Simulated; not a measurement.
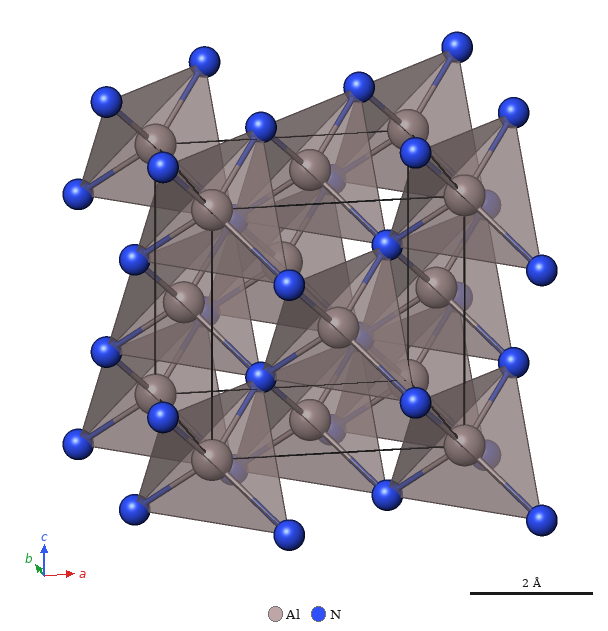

The figure gives a polyhedral picture of the atoms, viewed slightly off an axis. The frame is the conventional unit cell; atoms at its boundary are shown with their periodic copies. Some neighbours outside the box are added.

AlN, space group F-43m (No. 216), a = 4.25 Å, b = 4.25 Å, c = 4.25 Å, α = 90.00°, β = 90.00°, γ = 90.00°.

Run with DFT PBE, scalar-relativistic, plane waves, PAW and these settings: a kinetic-energy cutoff of 420 eV, k-points about 0.25 Å⁻¹ apart, no spin polarisation.

Classify it as metallic or gapped, with the value.

An insulator at this level, with a gap of 3.36 eV on the k-mesh (the true edges may lie between mesh points, so the gap can be somewhat smaller).

The model was built from a structure listed in the Materials Project. It was relaxed with DFT PBE, scalar-relativistic, plane waves, PAW under a constraint or pressure on the cell, so some stress remains.

At this level of theory the cell isn't at rest (compressed, at 25 GPa), so its distances can differ from those at equilibrium, the more so the softer the solid.

The PBE cell relaxation behind this (2 atoms in its input) took 25 s of wall time on one thread of Intel Xeon at 2.5 GHz (Skylake/Cascade Lake), with a peak memory of 0.3 GiB. Command: `dft run input.yaml --threads 1 --pin off --max-ram 3072MiB --backend cpu --events-out ev --progress --plain --runs-dir out`. The host was shared, so the time is rough. The program was a development build.
